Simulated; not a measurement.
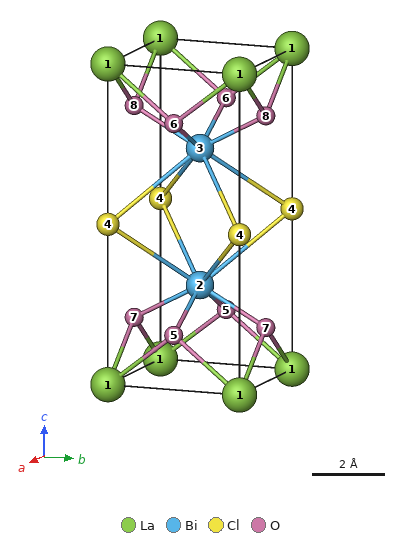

The structure (ball-and-stick view of the cell of the calculation, seen slightly off an axis; atoms are numbered from 1 in the order of the input).

## Single-point calculation, with input and output: LaBi2ClO4

System: LaBi2ClO4 (P4/mmm, 8 atoms in the cell).
Method: DFT, PBE, dispersion d3bj, plane waves, PAW, no spin polarisation.

The structure derives from a Materials Project entry. Figures and captions count atoms from 1; the log counts them from 0 in places.

Input file:
```yaml
crystal:
  lattice:
    - [3.9446281555, 0.0, 0.0]
    - [0.0, 3.9446281555, 0.0]
    - [0.0, 0.0, 9.1066533836]
  atoms:
    - { symbol: La, position: [0.0, 0.0, 0.0] }
    - { symbol: Bi, position: [0.5, 0.5, 0.2865745424] }
    - { symbol: Bi, position: [0.5, 0.5, 0.7134254576] }
    - { symbol: Cl, position: [0.0, 0.0, 0.5] }
    - { symbol: O, position: [0.0, 0.5, 0.1698207198] }
    - { symbol: O, position: [0.0, 0.5, 0.8301792802] }
    - { symbol: O, position: [0.5, 0.0, 0.1698207198] }
    - { symbol: O, position: [0.5, 0.0, 0.8301792802] }
basis:
  ecutwfc: 240.0
kpoints:
  mp_grid: { grid: [8, 8, 4] }
  band_path:
    path:
      - [[0.0, 0.0, 0.0], [0.0, 0.5, 0.0], [0.5, 0.5, 0.0], [0.0, 0.0, 0.0], [0.0, 0.0, 0.5], [0.0, 0.5, 0.5], [0.5, 0.5, 0.5], [0.0, 0.0, 0.5]]
      - [[0.0, 0.5, 0.0], [0.0, 0.5, 0.5]]
      - [[0.5, 0.5, 0.0], [0.5, 0.5, 0.5]]
    npoints: 14
hamiltonian:
  xc: pbe
  dispersion: d3bj
scf:
  occupations: { method: fixed }
  n_extra_bands: 20
output:
  forces: true
  stress: true
  eigenvalues: true
  populations: true
  dos: { projected: true, de: 0.02, nscf_kmesh: { grid: [12, 12, 6] } }
  bader: true
  write_density: true
  write_potential: true
  elf: true
  volumetric_format: npy
```

Launched with:
```bash
dft run input.yaml --threads 1 --pin off --max-ram 2560MiB --backend cpu --events-out ev --progress --plain --runs-dir out
```

What the program printed:
```
Warning: basis.ecutwfc = 240 eV is below the records' recommended 420 eV, and the density's cutoff is lower with it unless basis.ecutrho_ratio is high enough to keep the records' density cutoff: compare with a run at a higher cutoff
La: projections on atomic orbitals take those of the free atom [Kr 4d10] 4f0 5s2 5p6 5d1 6s2, of charge +0.00 (hamiltonian.pseudopotentials.projection_atoms); the dataset's partial waves leave at most 1.9e-5 of an orbital's norm unspanned inside its sphere
scf.n_extra_bands = 20 over 36 filled bands (N_el = 72.0): the run solves 56 bands
Engine: dft, x86_64-unknown-linux-gnu
Pseudopotentials: kind: paw
Pseudopotential: La, paw, valence charge 11, recommended cutoff 420 eV (normal), La.paw
Pseudopotential: Bi, paw, valence charge 15, recommended cutoff 420 eV (normal), Bi.paw
Pseudopotential: Cl, paw, valence charge 7, recommended cutoff 420 eV (normal), Cl.paw
Pseudopotential: O, paw, valence charge 6, recommended cutoff 420 eV (normal), O.paw
Functional definition: PBE
  parameter kappa = 0.804
  parameter beta = 0.06672455060314922
  exchange = pbe_x(kappa = kappa, mu = beta*pi^2/3)
  correlation = pbe_c(beta = beta)
Crystal: 8 atoms, lattice volume = 141.700 Å³
Basis set: ecut = 240 eV, 1163 PW (Γ), exchange–correlation on 40×40×96 points (8 copies of the dense FFT grid, shifted against one another)
Bands: 56, of which v1, the nominal top of the filled ones, is band 36 counted from 1 (35 counted from 0)
Symmetry: 16 space group operations
Space group: P4/mmm (ITA 123), of the structure as read, at distance tolerance 5.2e-5 Å
k-points: 45 of 256
Non-local potential: La, projectors of the file, l = 0: 3, l = 1: 2, l = 2: 2, l = 3: 3
Non-local potential: Bi, projectors of the file, l = 0: 2, l = 1: 2, l = 2: 2, l = 3: 2
Non-local potential: Cl, projectors of the file, l = 0: 2, l = 1: 2, l = 2: 2
Non-local potential: O, projectors of the file, l = 0: 2, l = 1: 2, l = 2: 1
PAW form: soft (Blöchl's): semilocal exchange-correlation on the pseudo side does not see the compensation charge
PAW one-centre angular grid: La, 590 points (default); XC on 64 Gauss nodes
PAW one-centre angular grid: Bi, 590 points (default); XC on 64 Gauss nodes
PAW one-centre angular grid: Cl, 110 points (default); XC on 64 Gauss nodes
PAW one-centre angular grid: O, 110 points (default); XC on 64 Gauss nodes
Initial density: superposition of atomic densities (neutral atoms: chi_scale 0, normalization atom), corrected by the library's trained network
Initial wavefunctions: pseudopotential atomic-orbital guess
Functional: x = pbe(κ = 0.804, μ = 0.2195149727645171), c = pbe(β = 0.06672455060314922)
SCF iter   1: F=—  HF=-34387.961385 eV  |F-HF|=—  |Δ(HF+E_count)|=         —  Δρ=5.14e-2  dr2=1.45e0  ethr=1.77e-3  ⟨swp⟩=4.7  Hψ=8583  notcnv=0  defer=752
preconditioner: auto → Resta (q_TF=auto, 2.437 Å⁻¹)  ε∞=3.3  [insulator: Δε(μ)=1.013 eV  Ē_g=17.394 eV  n_scr=38 (ndim 8)  ℏωp=26.1 eV  f_vac=0.016  ε∞_Penn≈3.3]
SCF iter   2: F=—  HF=-34387.664043 eV  |F-HF|=—  |Δ(HF+E_count)|=   2.97e-1  Δρ=1.89e-2  dr2=3.56e-1  ethr=1.77e-3  ⟨swp⟩=2.0  Hψ=4174  notcnv=0  defer=758
SCF iter   3: F=—  HF=-34387.628820 eV  |F-HF|=—  |Δ(HF+E_count)|=   3.52e-2  Δρ=1.07e-2  dr2=3.37e-2  ethr=4.95e-4  ⟨swp⟩=2.0  Hψ=2618  notcnv=0  defer=803
SCF iter   4: F=—  HF=-34387.636309 eV  |F-HF|=—  |Δ(HF+E_count)|=   7.49e-3  Δρ=1.58e-3  dr2=8.93e-4  ethr=4.68e-5  ⟨swp⟩=2.1  Hψ=3718  notcnv=0  defer=807
SCF iter   5: F=—  HF=-34387.636755 eV  |F-HF|=—  |Δ(HF+E_count)|=   4.46e-4  Δρ=2.09e-4  dr2=3.12e-5  ethr=1.24e-6  ⟨swp⟩=2.2  Hψ=2821  notcnv=0  defer=807
SCF iter   6: F=—  HF=-34387.635400 eV  |F-HF|=—  |Δ(HF+E_count)|=   1.36e-3  Δρ=4.39e-5  dr2=1.68e-6  ethr=4.34e-8  ⟨swp⟩=2.1  Hψ=3542  notcnv=0  defer=679
SCF iter   7: F=—  HF=-34387.635401 eV  |F-HF|=—  |Δ(HF+E_count)|=   1.63e-6  Δρ=8.75e-6  dr2=1.18e-7  ethr=2.33e-9  ⟨swp⟩=2.0  Hψ=3326  notcnv=0  defer=679
SCF iter   8: F=-34387.635401 eV  HF=-34387.635401 eV  |F-HF|=7.52e-9  |Δ(HF+E_count)|=   1.12e-7  Δρ=1.90e-6  dr2=6.89e-9  ethr=1.39e-10  ⟨swp⟩=14.7  Hψ=19064  notcnv=0
SCF 1 converged in 8 iterations: F = -34387.635401 eV  dr2 = 6.89e-9
  greatest PAW one-centre occupation: 1.005 electrons in one spin orbital (limit 2), on the Bi atom at site 2 (counted from 0), in its partial waves of l = 2
NSCF: frozen V_eff on 129 k-points
NSCF: frozen V_eff on 112 k-points
SCF converged after 8 iterations
Free energy (F): -34387.635401 eV
Harris-Foulkes:  -34387.635401 eV  (|F-HF|=7.52e-9)
Internal energy: -34387.635401 eV  (E = F + TS)
E sigma→0 (E₀):  -34387.635401 eV
Fermi energy:    8.562006 eV
--- Per-component energies (eV) ---
  E_band       = -216.253949
  E_kinetic    = 1711.025799
  E_local      = -5231.210291  (includes V_loc(G=0)·N_el)
  E_nonlocal   = 1389.764640
  E_hartree    = 1815.313757
  E_xc         = -861.314584
  E_vxc        = -956.225204  (∫ρ·V_xc dr)
  E_paw        = -28017.593900  (= ΣΔE_a)
  E_vpaw       = -760.275184  (= ΣTr[D̂ρ^β])
  E_aug_tail   = 0.035964  (compensation charges beyond the density's cutoff)
  E_ewald      = -5191.538625
  E_disp       = -2.118162  (pairwise vdW)
  E_smearing   = -0.000000  (= −TS)
  E_closure    = 0.000000  (closes the sum)
  Σ components = -34387.635401   (vs F -34387.635401, Δ=0.00e0)
--- Forces (eV/Å), atoms counted from 1 ---
  atom   1  La    -0.00000000     0.00000000     0.00000000
  atom   2  Bi     0.00000000     0.00000000    -0.00008280
  atom   3  Bi     0.00000000     0.00000000     0.00008280
  atom   4  Cl    -0.00000000     0.00000000     0.00000000
  atom   5  O      0.00000000     0.00000000    -0.00013964
  atom   6  O      0.00000000     0.00000000     0.00013964
  atom   7  O      0.00000000     0.00000000    -0.00013964
  atom   8  O      0.00000000     0.00000000     0.00013964
  max |Σ_I F_I| component: 2.37e-30 eV/Å
--- Stress (GPa, compression-positive) ---
       -0.000105       0.000000       0.000000
        0.000000      -0.000105       0.000000
        0.000000       0.000000      -0.008591
  P = ⅓ Tr σ = -0.0029 GPa (-0.029 kbar)
--- Band table (eV; the first three rows and the last of 45) ---
  k-point 0: bands = ["-21.2023", "-13.4704", "-13.4444", "-13.3898", "-13.3863", "-13.3758", "-13.3758", "-13.3572", "-13.3572", "-13.2302", "-13.2108", "-9.8262", "-9.2631", "-7.5068", "-7.3604", "-5.0658", "-4.8606", "-4.8606", "-4.0321", "0.5212", "0.7455", "4.6903", "4.6903", "5.0789", "5.0789", "6.2219", "6.5198", "7.0022", "7.1836", "7.1836", "7.5229", "7.5422", "7.5422", "8.1681", "8.1890", "8.1890", "9.8136", "12.4740", "13.9988", "14.0282", "14.1563", "14.1563", "14.2658", "14.4713", "14.4713", "14.5706", "14.5894", "14.5894", "15.3262", "15.3832", "15.3832", "15.7340", "16.3294", "17.1244", "17.6470", "18.8497"]
  k-point 1: bands = ["-21.2018", "-13.4710", "-13.4480", "-13.3956", "-13.3956", "-13.3834", "-13.3685", "-13.3646", "-13.3646", "-13.2198", "-13.2060", "-9.8293", "-9.2578", "-7.5071", "-7.3621", "-5.0845", "-4.8610", "-4.8610", "-4.0191", "0.4969", "0.7625", "4.6353", "4.6353", "5.1298", "5.1298", "6.1855", "6.5880", "6.9909", "7.1660", "7.1660", "7.5460", "7.5583", "7.5583", "8.0717", "8.1820", "8.1820", "9.9671", "12.2370", "14.0274", "14.0803", "14.1541", "14.1541", "14.2928", "14.4469", "14.4469", "14.5322", "14.7313", "14.7313", "15.2787", "15.2787", "15.3264", "15.9031", "16.6262", "16.8686", "17.5431", "18.8100"]
  k-point 2: bands = ["-21.1996", "-13.4551", "-13.4397", "-13.3715", "-13.3715", "-13.3648", "-13.3409", "-13.3409", "-13.3390", "-13.2137", "-13.2036", "-9.8330", "-9.2517", "-7.5018", "-7.3580", "-5.1017", "-4.8577", "-4.8577", "-3.9979", "0.4742", "0.7763", "4.6194", "4.6194", "5.2026", "5.2026", "6.2987", "6.6204", "6.9879", "7.1524", "7.1524", "7.5609", "7.5609", "7.6557", "8.0048", "8.1862", "8.1862", "10.1533", "11.9964", "14.0604", "14.1389", "14.1525", "14.1525", "14.3258", "14.4892", "14.4892", "14.5620", "15.0210", "15.0210", "15.0470", "15.0470", "15.3265", "16.2723", "16.4752", "17.1617", "17.2076", "18.7999"]
  k-point 44: bands = ["-21.0771", "-13.4718", "-13.4718", "-13.4680", "-13.4680", "-13.3657", "-13.3454", "-13.3370", "-13.3309", "-13.2842", "-13.2838", "-8.8221", "-8.8221", "-8.1654", "-8.1654", "-4.9912", "-4.7340", "-4.2610", "-4.2610", "-1.6052", "-1.5497", "5.2764", "5.2764", "5.4359", "5.8791", "6.2575", "6.3355", "6.3355", "6.9518", "6.9518", "7.0568", "7.1289", "7.7504", "7.8329", "8.1287", "8.3732", "12.9378", "12.9378", "13.0296", "13.6220", "13.7833", "13.7833", "13.9615", "13.9615", "14.0752", "14.1836", "14.1836", "14.5474", "14.5684", "16.1873", "16.3088", "17.5735", "17.5735", "17.6363", "18.1633", "20.1755"]
--- Löwdin populations: 8 sites ---
  site symbol       q [e]
     0     La     10.0839
     1     Bi     13.5762
     2     Bi     13.5762
     3     Cl      7.5299
     4      O      6.7483
     5      O      6.7483
     6      O      6.7483
     7      O      6.7483
  spilling = 0.003338 (of n_electrons = 72.000000)
--- Bader charges: 8 sites ---
  site symbol  charge [e]  shift [e]
     0     La      2.0441     0.0000
     1     Bi      1.7500     0.0000
     2     Bi      1.7500     0.0000
     3     Cl     -0.7497     0.0000
     4      O     -1.1986     0.0000
     5      O     -1.1986     0.0000
     6      O     -1.1986     0.0000
     7      O     -1.1986     0.0000
  estimated error of the sums over rays = 4.1e-4 e
```

File bader_charges.tsv:
```
# site	symbol	x_ang	y_ang	z_ang	partial_charge_e	electrons	volume_ang3	relative_density_drop	shared_charge_e	partial_wave_shift_e
# quadrature_error_electrons = 4.1e-4
0	La	0.0000	0.0000	0.0000	2.04414	54.95586	18.10	-	2.04414	0.00000
1	Bi	1.9723	1.9723	2.6097	1.74999	81.25001	20.65	-	1.74999	0.00005
2	Bi	1.9723	1.9723	6.4969	1.74997	81.25003	20.65	-	1.74997	0.00005
3	Cl	0.0000	0.0000	4.5533	-0.74970	17.74970	28.56	-	-0.74970	0.00000
4	O	0.0000	1.9723	1.5465	-1.19860	9.19860	13.44	-	-1.19860	0.00003
5	O	0.0000	1.9723	7.5602	-1.19860	9.19860	13.44	-	-1.19860	0.00003
6	O	1.9723	0.0000	1.5465	-1.19860	9.19860	13.44	-	-1.19860	0.00003
7	O	1.9723	0.0000	7.5602	-1.19860	9.19860	13.44	-	-1.19860	0.00003
```

Key numbers:

```json
{"quantity": "outcome", "value": "converged"}
{"quantity": "space group (tolerance 0.01 Å)", "value": "P4/mmm (123)"}
{"quantity": "electrons treated", "value": "72"}
{"quantity": "free energy", "value": "−34387.6354 eV"}
{"quantity": "Fermi energy", "value": "8.562 eV"}
{"quantity": "gap on the k-point mesh", "value": "1.25 eV"}
{"quantity": "gap on the band path", "value": "1.25 eV"}
{"quantity": "pressure", "value": "0.00 GPa"}
{"quantity": "largest force (length of the vector)", "value": "under 0.001 eV/Å"}
{"quantity": "hardware", "value": "1 thread of Intel Xeon @ 2.90GHz (Ice Lake), 192 GiB of memory available, shared host"}
{"quantity": "wall time", "value": "78 s"}
{"quantity": "peak memory", "value": "0.58 GiB"}
```

Remarks:

These settings are looser than, or depart from, a standard set-up, so the numbers are not reference values for this system. The program warns: the cutoff is below the recommended one. Spin–orbit coupling is left out, which matters for Bi.
